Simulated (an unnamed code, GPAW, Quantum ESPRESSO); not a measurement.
**SrVO3: valence-band photoemission**

Aim: the valence spectrum of SrVO3 from He I to hard X-rays, and which orbitals make each feature.

Main program and level: unnamed code, Quantum ESPRESSO 7.5 and GPAW 26.7.0; DFT, LDA, plane-wave PAW, default files, scalar-relativistic, in the first sound run; inputs show where later runs differ.

## 1. The starting structure

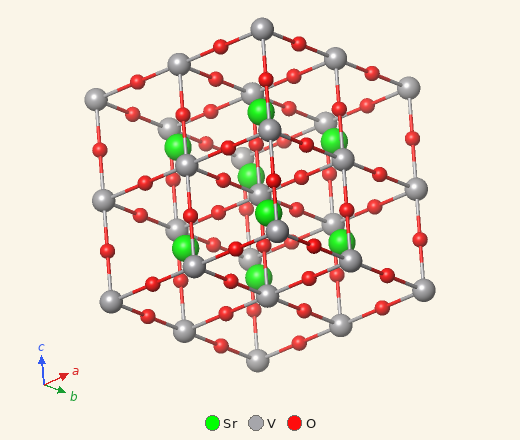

The cell as given, from a free direction (strontium green, vanadium grey, oxygen red). 2×2×2 cells are drawn. Some periodic images of atoms are drawn too.

## 2. The base run

The base run gives the projected DOS, from which the spectra are built. The DOS is taken on a denser mesh than the density.

input.yaml

```yaml
crystal:
  lattice:
    - [3.8409, 0.0, 0.0]
    - [0.0, 3.8409, 0.0]
    - [0.0, 0.0, 3.8409]
  atoms:
    - { symbol: Sr, position: [0.5, 0.5, 0.5] }
    - { symbol: V, position: [0.0, 0.0, 0.0], spin: 2.0 }
    - { symbol: O, position: [0.0, 0.0, 0.5] }
    - { symbol: O, position: [0.0, 0.5, 0.0] }
    - { symbol: O, position: [0.5, 0.0, 0.0] }
magnetization:
  spin_polarized: true
kpoints:
  mp_grid: { grid: [6, 6, 6] }
  band_path:
    path:
      - [[0.0, 0.0, 0.0], [0.0, 0.5, 0.0], [0.5, 0.5, 0.0], [0.0, 0.0, 0.0], [0.5, 0.5, 0.5], [0.0, 0.5, 0.0]]
      - [[0.5, 0.5, 0.5], [0.5, 0.5, 0.0]]
    npoints: 15
scf:
  occupations: { method: fermi_dirac, width: 0.02 }
  n_extra_bands: 14
hamiltonian:
  xc: lda
  pseudopotentials: { kind: paw }
output:
  forces: true
  stress: true
  dos:
    projected: true
    de: 0.05
    e_range: [-28, 12]
    nscf_kmesh: { grid: [12, 12, 12] }
  fatbands: true
  write_density: true
  write_potential: true
  elf: true
  volumetric_format: npy
```

Command:

```console
dft run input.yaml --threads 2 --pin off --max-ram 6144MiB --backend cpu --events-out ev --progress --plain --runs-dir out
```

Numbers of over 12 decimals in the logs are rounded to 6 here.

Output:

```text
scf.n_extra_bands = 14 over 21 filled bands (N_el = 41.0): the run solves 35 bands
Engine: dft, aarch64-unknown-linux-gnu
Pseudopotentials: kind: paw
Pseudopotential: Sr, paw, valence charge 10, recommended cutoff 420 eV (normal), Sr.paw
Pseudopotential: V, paw, valence charge 13, recommended cutoff 420 eV (normal), V.paw
Pseudopotential: O, paw, valence charge 6, recommended cutoff 420 eV (normal), O.paw
Functional definition: SPW92
  exchange = slater_x
  correlation = pw_c
Crystal: 5 atoms, lattice volume = 56.663 Å³
Basis set: ecut = 420 eV, 1141 PW (Γ)
Bands: 35, of which v1, the nominal top of the filled ones, is band 21 counted from 1 (20 counted from 0)
Symmetry: 48 space group operations
Space group: Pm-3m (ITA 221), of the structure as read, at distance tolerance 3.8e-5 Å
Magnetic group: BNS 221.92 (UNI 1594), of the structure as read, at distance tolerance 3.8e-5 Å
k-points: 20 of 216
Non-local potential: Sr, projectors of the file, l = 0: 3, l = 1: 2, l = 2: 2
Non-local potential: V, projectors of the file, l = 0: 3, l = 1: 2, l = 2: 3, l = 3: 1
Non-local potential: O, projectors of the file, l = 0: 2, l = 1: 2, l = 2: 1
PAW form: soft (Blöchl's): semilocal exchange-correlation on the pseudo side does not see the compensation charge
PAW frozen core: Sr, regenerated for the run's functional, and the local potential with it (the file was generated under x = pbe(κ = 0.804, μ = 0.219515), c = pbe(β = 0.066725))
PAW frozen core: V, regenerated for the run's functional, and the local potential with it (the file was generated under x = pbe(κ = 0.804, μ = 0.219515), c = pbe(β = 0.066725))
PAW frozen core: O, regenerated for the run's functional, and the local potential with it (the file was generated under x = pbe(κ = 0.804, μ = 0.219515), c = pbe(β = 0.066725))
PAW one-centre angular grid: Sr, 110 points (default); XC on 64 Gauss nodes
PAW one-centre angular grid: V, 590 points (default); XC on 64 Gauss nodes
PAW one-centre angular grid: O, 110 points (default); XC on 64 Gauss nodes
Initial density: superposition of atomic densities (chi_scale 0.1, normalization cell, long waves kept (reshape's long-wave potential 0.00 eV rms))
Starting moments: Σ|m| = 2 μB on 1 of 5 sites
Initial wavefunctions: pseudopotential atomic-orbital guess
Functional: x = slater, c = lda
SCF iter   1: F=—  HF=-7979.115133 eV  |F-HF|=—  |Δ(HF+E_count)|=         —  Δρ=7.98e-2 (↑7.98e-2 ↓5.35e-2)  dr2=1.77e0  dr2_m=1.98e0  M=0.254 μB ∫|m|=0.308 μB  β_m=0.30  ethr=3.10e-3  ⟨swp⟩=6.3  Hψ=6711  notcnv=0  defer=71
Mixer restart at iter 1: flushing history
preconditioner: auto → Kerker (q_TF=auto, 2.585 Å⁻¹)  [metal: Δε(μ)=0.014 eV  Ē_g=16.636 eV  σ=0.020 eV  W_gap=0.18  n_scr=18 (ndim 8)  ℏωp=27.5 eV  f_vac=0.000  D(μ)=3.25/eV (n_scr^D=26)]
spin=Collinear: Kerker preconditioning applied to the charge; magnetization (m = ρ↑ − ρ↓) channel mixes plain (no charge-response kernel on spin).
SCF iter   2: F=—  HF=-7978.016574 eV  |F-HF|=—  |Δ(HF+E_count)|=    1.10e0  Δρ=4.43e-2 (↑4.43e-2 ↓3.39e-2)  dr2=9.19e-1  dr2_m=6.09e-1  M=0.494 μB ∫|m|=0.532 μB  β_m=0.50  ethr=3.10e-3  ⟨swp⟩=2.0  Hψ=1990  notcnv=0  defer=277
preconditioner: auto → Resta (q_TF=auto, 2.585 Å⁻¹)  ε∞=3.7  [insulator: Δε(μ)=0.071 eV  Ē_g=16.563 eV  σ=0.020 eV  W_gap=0.55  n_scr=18 (ndim 8)  ℏωp=27.5 eV  f_vac=0.000  D(μ)=2.23/eV (n_scr^D=18)  ε∞_Penn≈3.7]
spin=Collinear: Resta preconditioning applied to the charge; magnetization (m = ρ↑ − ρ↓) channel mixes plain (no charge-response kernel on spin).
SCF iter   3: F=—  HF=-7977.519986 eV  |F-HF|=—  |Δ(HF+E_count)|=   4.97e-1  Δρ=1.40e-2 (↑1.04e-2 ↓1.40e-2)  dr2=8.81e-2  dr2_m=6.03e-2  M=0.493 μB ∫|m|=0.523 μB  β_m=0.60  ethr=2.24e-3  ⟨swp⟩=2.5  Hψ=2249  notcnv=0  defer=305
SCF iter   4: F=—  HF=-7977.590891 eV  |F-HF|=—  |Δ(HF+E_count)|=         —  Δρ=1.60e-2 (↑1.39e-2 ↓1.60e-2)  dr2=1.64e-2  dr2_m=1.13e-1  M=0.164 μB ∫|m|=0.195 μB  β_m=0.60  ethr=2.15e-4  ⟨swp⟩=2.5  Hψ=2436  notcnv=0  defer=310
Mixer restart at iter 4: flushing history
SCF iter   5: F=—  HF=-7977.577996 eV  |F-HF|=—  |Δ(HF+E_count)|=   1.29e-2  Δρ=7.47e-3 (↑6.85e-3 ↓7.47e-3)  dr2=4.39e-3  dr2_m=2.55e-2  M=0.146 μB ∫|m|=0.165 μB  β_m=0.80  ethr=3.99e-5  ⟨swp⟩=2.0  Hψ=1794  notcnv=0  defer=319
SCF iter   6: F=—  HF=-7977.575118 eV  |F-HF|=—  |Δ(HF+E_count)|=   2.88e-3  Δρ=3.41e-3 (↑2.92e-3 ↓3.41e-3)  dr2=1.10e-3  dr2_m=4.88e-3  M=0.051 μB ∫|m|=0.060 μB  β_m=0.70  ethr=1.07e-5  ⟨swp⟩=2.5  Hψ=2306  notcnv=0  defer=319
SCF iter   7: F=—  HF=-7977.574213 eV  |F-HF|=—  |Δ(HF+E_count)|=   9.05e-4  Δρ=1.87e-3 (↑1.87e-3 ↓1.39e-3)  dr2=2.03e-4  dr2_m=1.37e-3  M=0.024 μB ∫|m|=0.029 μB  β_m=0.85  ethr=2.69e-6  ⟨swp⟩=2.1  Hψ=2056  notcnv=0  defer=319
SCF iter   8: F=-7977.573963 eV  HF=-7977.574156 eV  |F-HF|=1.94e-4  |Δ(HF+E_count)|=   5.70e-5  Δρ=3.82e-4 (↑3.41e-4 ↓3.82e-4)  dr2=3.66e-4  dr2_m=7.89e-7  M=-0.002 μB ∫|m|=0.002 μB  β_m=0.92  ethr=4.96e-7  ⟨swp⟩=2.0  Hψ=2263  notcnv=0  defer=319
SCF iter   9: F=-7977.574101 eV  HF=-7977.574162 eV  |F-HF|=6.09e-5  |Δ(HF+E_count)|=   5.71e-6  Δρ=7.70e-4 (↑7.30e-4 ↓7.70e-4)  dr2=3.73e-6  dr2_m=2.91e-4  M=0.010 μB ∫|m|=0.011 μB  β_m=0.96  ethr=4.96e-7  ⟨swp⟩=2.2  Hψ=2026  notcnv=0  defer=319
SCF iter  10: F=-7977.574109 eV  HF=-7977.574112 eV  |F-HF|=3.07e-6  |Δ(HF+E_count)|=   5.01e-5  Δρ=1.20e-4 (↑9.50e-5 ↓1.20e-4)  dr2=2.46e-6  dr2_m=5.43e-6  M=0.001 μB ∫|m|=0.002 μB  β_m=0.98  ethr=9.10e-9  ⟨swp⟩=2.1  Hψ=2236  notcnv=0  defer=319
SCF iter  11: F=-7977.574111 eV  HF=-7977.574111 eV  |F-HF|=1.52e-7  |Δ(HF+E_count)|=   1.30e-6  Δρ=3.02e-5 (↑3.02e-5 ↓1.54e-5)  dr2=2.23e-7  dr2_m=2.57e-7  M=0.000 μB ∫|m|=0.000 μB  β_m=0.99  ethr=6.00e-9  ⟨swp⟩=2.2  Hψ=1852  notcnv=0  defer=319
SCF iter  12: F=-7977.574111 eV  HF=-7977.574111 eV  |F-HF|=4.21e-9  |Δ(HF+E_count)|=   3.42e-8  Δρ=2.27e-6 (↑1.60e-6 ↓2.27e-6)  dr2=5.49e-9  dr2_m=1.64e-10  M=-0.000 μB ∫|m|=0.000 μB  β_m=0.95  ethr=5.44e-10  ⟨swp⟩=1.7  Hψ=1772  notcnv=0  defer=319
SCF iter  13: F=-7977.574111 eV  HF=-7977.574111 eV  |F-HF|=1.14e-8  |Δ(HF+E_count)|=  3.64e-10  Δρ=2.31e-6 (↑1.95e-6 ↓2.31e-6)  dr2=1.21e-8  dr2_m=2.09e-11  M=-0.000 μB ∫|m|=0.000 μB  ethr=1.34e-11  ⟨swp⟩=12.6  Hψ=10208  notcnv=0
SCF 1 converged in 13 iterations: F = -7977.574111 eV  dr2 = 1.21e-8
  greatest PAW one-centre occupation: 1.000 electrons in one spin orbital (limit 2), on the V atom at site 1 (counted from 0), in its partial waves of l = 0
at 1 of the mixer's solves, the last at iteration 7, it left a direction of its history that read negative out of its fit and stepped the other way along it
WARN: the starting moments were not kept: the SCF closed with an absolute magnetisation of 1.9e-5 μB, where they sum to 2 μB in size (1 site). That is at most 0.1 of that sum. Measured as dr2_m measures the in/out step, that magnetisation stands 2.1e-10 eV from none, at or under the dr2_threshold of 1.0e-7 eV: it is no larger than a step whose dr2_m would equal this threshold. The system may hold no moment; this SCF  [...]
NSCF: frozen V_eff on 92 k-points
NSCF: frozen V_eff on 84 k-points
SCF converged after 13 iterations
Magnetization: -0.0000 μB (20.5000 up, 20.5000 down)
Absolute magnetization: 0.0000 μB (∫|ρ↑−ρ↓|, with the PAW one-centre terms)
Spin contamination: 0.0000 ħ² per cell (⟨S²⟩ above its minimum at these occupations)
Per-site moments (μB) at R_I (Å): [(-1.5296136330798556e-7, 1.120320), (-1.1879471635895858e-5, 0.792185625), (6.84857396975599e-7, 0.792185625), (6.848573967086042e-7, 0.792185625), (6.848573968731904e-7, 0.792185625)]
Free energy (F): -7977.574111 eV
Harris-Foulkes:  -7977.574111 eV  (|F-HF|=1.14e-8)
Internal energy: -7977.571296 eV  (E = F + TS)
E sigma→0 (E₀):  -7977.572703 eV
Entropy (-TS):   -0.002815 eV (-0.563 meV/atom)
Fermi energy:    12.059648 eV
--- Per-component energies (eV) ---
  E_band       = -230.696780
  E_kinetic    = 1105.480673
  E_local      = -2644.727199  (includes V_loc(G=0)·N_el)
  E_nonlocal   = 309.393049
  E_hartree    = 977.431813
  E_xc         = -520.804982
  E_vxc        = -609.522870  (∫ρ·V_xc dr)
  E_paw        = -4096.226418  (= ΣΔE_a)
  E_vpaw       = -346.195624  (= ΣTr[D̂ρ^β])
  E_aug_tail   = 0.007762  (compensation charges beyond the density's cutoff)
  E_ewald      = -3109.057044
  E_core_change = 0.931050  (= ΣΔE_core)
  E_smearing   = -0.002815  (= −TS)
  E_closure    = -0.000000  (closes the sum)
  Σ components = -7977.574111   (vs F -7977.574111, Δ=0.00e0)
--- Forces (eV/Å), atoms counted from 1 ---
  atom   1  Sr     0.00000000    -0.00000000     0.00000000
  atom   2  V     -0.00000000     0.00000000    -0.00000000
  atom   3  O      0.00000000    -0.00000000    -0.00000000
  atom   4  O      0.00000000    -0.00000000     0.00000000
  atom   5  O      0.00000000    -0.00000000    -0.00000000
  max |Σ_I F_I| component: 1.29e-29 eV/Å
--- Stress (GPa, compression-positive) ---
      -10.375485      -0.000000      -0.000000
       -0.000000     -10.375485       0.000000
        0.000000       0.000000     -10.375485
  P = ⅓ Tr σ = -10.3755 GPa (-103.755 kbar)
--- Band table (eV; the first three rows and the last of 40) ---
  k-point 0 ↑: bands = [... 17 lower, 9.7171, 9.7171, 9.7171, 11.1255, 11.1255, 11.1255, 13.4171, 13.4171, ... 10 higher]
  k-point 1 ↑: bands = [... 17 lower, 8.9287, 9.5253, 9.5253, 11.1563, 11.7744, 11.7744, 13.4245, 14.2177, ... 10 higher]
  k-point 2 ↑: bands = [... 17 lower, 8.1656, 9.3352, 9.3352, 11.2192, 12.7011, 12.7011, 13.4338, 15.2985, ... 10 higher]
  k-point 19 ↓: bands = [... 17 lower, 10.0989, 10.0989, 10.0989, 13.6708, 13.6708, 13.6708, 17.3033, 17.3033, ... 10 higher]
```

Wall time 30 s (2 threads of Arm Neoverse N1, shared host); peak memory 0.41 GiB; 60 s of CPU time.

This step gave:

```
free energy                                    : -7977.5741 eV
energy at zero smearing                        : -7977.5727 eV
smearing term TS                               : 0.002815 eV
Fermi energy                                   : 12.06 eV
symmetry operations                            : 48
pressure                                       : -10.38 GPa
zero of energy                                 : Fermi level
share of occupied states in no projected shell : 0.0102 of the occupied states in the window
DOS at the Fermi level                         : 1.611 states/eV/cell
```

Electronic bands along the path, in eV, zero at the Fermi level; # counts the bands kept:

| point | up #10 | up #11 | up #12 | up #13 | down #10 | down #11 | down #12 | down #13 |
| --- | --- | --- | --- | --- | --- | --- | --- | --- |
| Γ | -1.02 | -1.02 | -1.02 | 1.27 | -1.02 | -1.02 | -1.02 | 1.27 |
| X | -0.90 | 0.95 | 0.95 | 1.29 | -0.90 | 0.95 | 0.95 | 1.29 |
| M | 0.93 | 0.93 | 1.28 | 2.31 | 0.93 | 0.93 | 1.28 | 2.31 |
| Γ | -1.02 | -1.02 | -1.02 | 1.27 | -1.02 | -1.02 | -1.02 | 1.27 |
| R | 1.52 | 1.52 | 1.52 | 5.16 | 1.52 | 1.52 | 1.52 | 5.16 |
| X | -0.90 | 0.95 | 0.95 | 1.29 | -0.90 | 0.95 | 0.95 | 1.29 |
| jump to R | 1.52 | 1.52 | 1.52 | 5.16 | 1.52 | 1.52 | 1.52 | 5.16 |
| M | 0.93 | 0.93 | 1.28 | 2.31 | 0.93 | 0.93 | 1.28 | 2.31 |

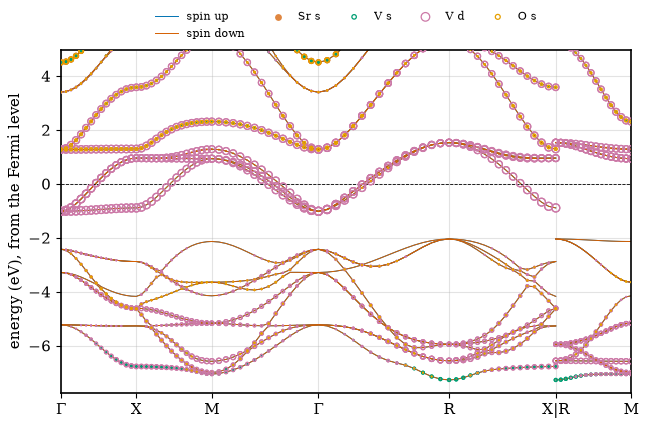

Electronic bands along the path; the two colours are the two spins; dots are coloured as in the legend, and their area grows with the weight.

The DOS has structure finer than the step of the table below, so its rows give means over 2.5 eV, whole bins alone (the curve runs from -21.2 to 11.9 eV). Peaks (eV: height): total -18.27: 12.6, -16.27: 15.5, -5.28: 11.6, 0.93: 8.72; O 2p -6.78: 3.43, -5.28: 9.72, -3.98: 2.80, -3.17: 5.87; V 3d -18.27: 0.967, -5.28: 1.23, 0.93: 6.38; V 4p* 6.12: 1.91, 6.42: 1.81, 7.12: 2.86, 11.53: 0.490; Sr 4d* 6.12: 1.91, 6.42: 1.81, 7.12: 2.86, 11.53: 0.490.

* holds the states left over by the projection beside any projected weight of its own, shared among the starred shells. The DOS by E, zero at the Fermi level; means over each step; 7 of 10 lines; values in states/eV/cell:

| E (eV) | total | O 2p | V 3d | V 4p* | Sr 4d* | Sr 5s | Sr 5p |
| --- | --- | --- | --- | --- | --- | --- | --- |
| -17.5 | 2.56 | 0.0329 | 0.0986 | 0.0148 | 0 | 0.0244 | 0 |
| -15.0 | 1.53 | 0.0183 | 0.00634 | 9.7e-4 | 0 | 5.4e-4 | 0 |
| -12.5 | 0 | 0 | 0 | 0 | 0 | 0 | 0 |
| -10.0 | 0 | 0 | 0 | 0 | 0 | 0 | 0 |
| -7.5 | 1.14 | 0.807 | 0.248 | 0.00634 | 0.00295 | 0.0208 | 0.00402 |
| -5.0 | 3.61 | 2.82 | 0.589 | 0.0570 | 0.0339 | 0.0346 | 0.0416 |
| -2.5 | 2.46 | 2.28 | 0.0895 | 0.0275 | 0.0237 | 0.00861 | 0.0116 |
| 0.0 | 2.25 | 0.454 | 1.72 | 0.0248 | 0.0247 | 0.0182 | 5.5e-4 |
| 2.5 | 1.11 | 0.191 | 0.782 | 0.0245 | 0.0230 | 0.00337 | 3.6e-4 |
| 5.0 | 2.24 | 0.290 | 0.407 | 0.630 | 0.629 | 0.154 | 0.00212 |
| 7.5 | 2.75 | 0.101 | 0.00981 | 1.18 | 1.18 | 0.158 | 0.00378 |
| 10.0 | 0.744 | 0.0398 | 0.00131 | 0.189 | 0.189 | 0.270 | 0.00115 |

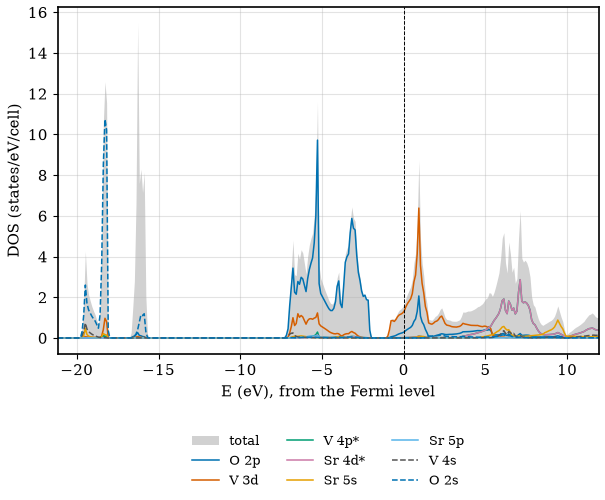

DOS against E.

Sums over each group's atoms; a table of it gives point samples, which can step over narrow peaks. Table of DOS of the group by E, zero at the Fermi level; values in states/eV:

| E (eV) | O3: O 2p | V2: V 3d | Sr1: Sr 5s | Sr1: Sr 5p | V2: V 4s | O3: O 2s | Sr1: Sr 4p |
| --- | --- | --- | --- | --- | --- | --- | --- |
| -10.0 | 0 | 0 | 0 | 0 | 0 | 0 | 0 |
| -7.5 | 4.7e-4 | 0 | 0 | 0 | 7.5e-5 | 0 | 0 |
| -5.0 | 2.13 | 0.563 | 0.0171 | 0.0292 | 0.00593 | 0.0156 | 0 |
| -2.5 | 2.15 | 0.0188 | 0.00211 | 0.00339 | 9.3e-6 | 0.00340 | 0 |
| 0.0 | 0.298 | 1.33 | 0.00452 | 3.9e-4 | 4.9e-4 | 0.00231 | 0 |
| 2.5 | 0.181 | 0.790 | 5.8e-4 | 2.5e-4 | 0.00527 | 0.105 | 0 |
| 5.0 | 0.387 | 0.558 | 0.0797 | 7.0e-4 | 0.0138 | 0.0456 | 0 |
| 7.5 | 0.137 | 0.00758 | 0.0857 | 0.00204 | 0.0270 | 0.0189 | 0 |
| 10.0 | 0.0158 | 2.2e-4 | 0.118 | 2.5e-4 | 0.00738 | 0.00389 | 0 |

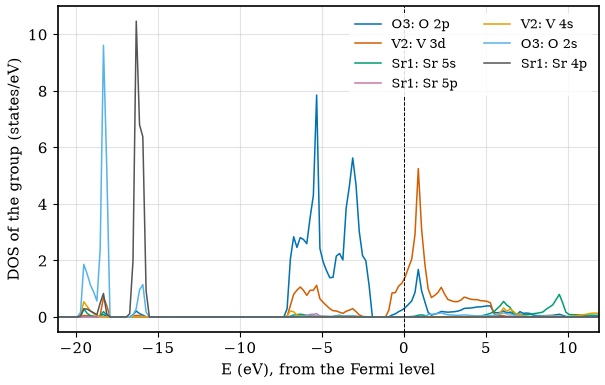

DOS of the group against E.

Simulated valence spectra by photon energy, shown to 13 eV, since a deeper line would dwarf them at some energies; the 100 % can be that line's tail at the edge; this run's widths, added to any smearing of the DOS itself: Gaussian 0.2 eV, Lorentzian 0.1 eV plus 0.08 an eV of depth. The intensity by binding energy, zero at the Fermi level; values in % of the maximum within 13 eV:

| binding energy (eV) | 21.2 eV | 150 eV | 1486.7 eV | 2984.3 eV | 5414.7 eV |
| --- | --- | --- | --- | --- | --- |
| 0 | 14.1 | 27.2 | 26.3 | 18.8 | 11.0 |
| 2 | 19.0 | 16.3 | 18.2 | 16.4 | 11.5 |
| 4 | 55.3 | 51.2 | 56.4 | 49.3 | 34.7 |
| 6 | 73.2 | 79.5 | 83.4 | 70.3 | 49.3 |
| 8 | 5.79 | 6.64 | 16.8 | 22.7 | 21.2 |
| 10 | 1.37 | 2.29 | 19.5 | 31.1 | 30.5 |
| 12 | - | 2.30 | 37.7 | 62.5 | 62.3 |

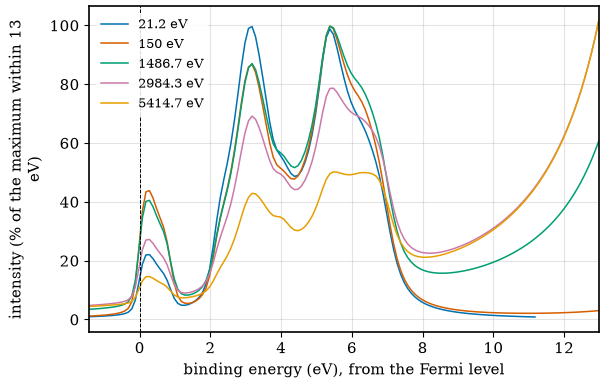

Intensity, plotted against binding energy.

Maxima picked by a test of local sharpness, so broad peaks and shoulders can be missing; peaks within 0.45 eV of a curve's cut are left out. Valence peaks, by row:

| photon energy (eV) | binding energy (eV) | height (% of the maximum within 13 eV) | main shell | its share (%) |
| --- | --- | --- | --- | --- |
| 21.2 | 5.4 | 98.83 | O 2p | 86.08 |
| 21.2 | 3.15 | 100 | O 2p | 95.11 |
| 21.2 | 0.2 | 22.26 | V 3d | 73.43 |
| 150 | 18.35 | 52.2 | O 2s | 84.81 |
| 150 | 16.2 | 32.88 | Sr 4p | 58.44 |
| 150 | 5.4 | 100 | O 2p | 68.23 |
| 150 | 3.15 | 87.02 | O 2p | 87.66 |
| 150 | 0.25 | 44.21 | V 3d | 89.19 |
| 1487 | 18.3 | 533.4 | O 2s | 67.75 |
| 1487 | 16.15 | 1046 | Sr 4p | 90.73 |
| 1487 | 5.4 | 100 | O 2p | 56.32 |
| 1487 | 3.15 | 87.13 | O 2p | 72.27 |
| 1487 | 0.25 | 40.84 | V 3d | 80.47 |
| 2984 | 18.25 | 773.9 | O 2s | 60.44 |
| 2984 | 16.15 | 1805 | Sr 4p | 93.01 |
| 2984 | 5.45 | 78.88 | O 2p | 47 |
| 2984 | 3.2 | 69.18 | O 2p | 60.15 |
| 2984 | 0.25 | 27.41 | V 3d | 67.51 |
| 5415 | 18.25 | 720.7 | O 2s | 56.35 |
| 5415 | 16.15 | 1828 | Sr 4p | 93.99 |
| 5415 | 6.35 | 49.96 | O 2p | 22.02 |
| 5415 | 5.5 | 50.22 | O 2p | 34.33 |
| 5415 | 3.2 | 43.01 | O 2p | 46 |
| 5415 | 0.25 | 14.68 | V 3d | 50.02 |

The intensity has structure finer than the step of the table below, so its rows give means over 1 eV, whole bins alone (the curve runs from -21.2 to 1.43 eV). Peaks (eV: height): V L-alpha -5.8: 100.0, -0.4: 90.7; O K -5.5: 90.6, -3.2: 100.0.

Shapes are the site's partial DOS without matrix elements, which overweights lines from ligand s bands. Table of intensity by emission energy less the core level's binding energy, zero at the Fermi level; means over each step; values in % of the unpolarised maximum:

| emission energy less the core level's binding energy (eV) | V L-alpha | O K |
| --- | --- | --- |
| -20 | 4.05 | 0.366 |
| -19 | 9.01 | 0.599 |
| -18 | 10.8 | 0.735 |
| -17 | 5.81 | 1.01 |
| -16 | 3.44 | 1.23 |
| -15 | 1.93 | 0.758 |
| -14 | 1.29 | 0.592 |
| -13 | 1.16 | 0.646 |
| -12 | 1.27 | 0.811 |
| -11 | 1.61 | 1.12 |
| -10 | 2.35 | 1.70 |
| -9 | 4.22 | 3.06 |
| -8 | 11.8 | 8.66 |
| -7 | 51.0 | 37.1 |
| -6 | 95.6 | 76.4 |
| -5 | 76.4 | 77.7 |
| -4 | 38.2 | 71.1 |
| -3 | 24.0 | 90.7 |
| -2 | 10.3 | 33.4 |
| -1 | 47.9 | 6.34 |
| 0 | 63.2 | 4.34 |

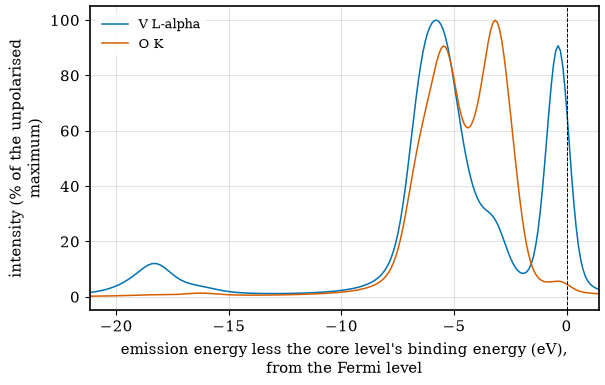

Intensity, plotted against emission energy less the core level's binding energy.

(Part 1 of 4 ends here.)

[Logs are printed without paths, hosts, clocks, repeated set-up lines and the standing remarks that a program may print on its own settings, such as how far it seeks lower states.]

[Hosts, paths, dates, database ids (printed as entryN), source tags and the programs' standing remarks are cut or masked in the printed files.]

[Maps of the electrostatic potential energy from the unnamed code leave out the sawtooth potential of an applied field or a dipole correction, so their vacuum need not be flat; work functions include it.]

[Peak lists hold at most the 14 tallest peaks of each spectrum; further lines can be left out.]
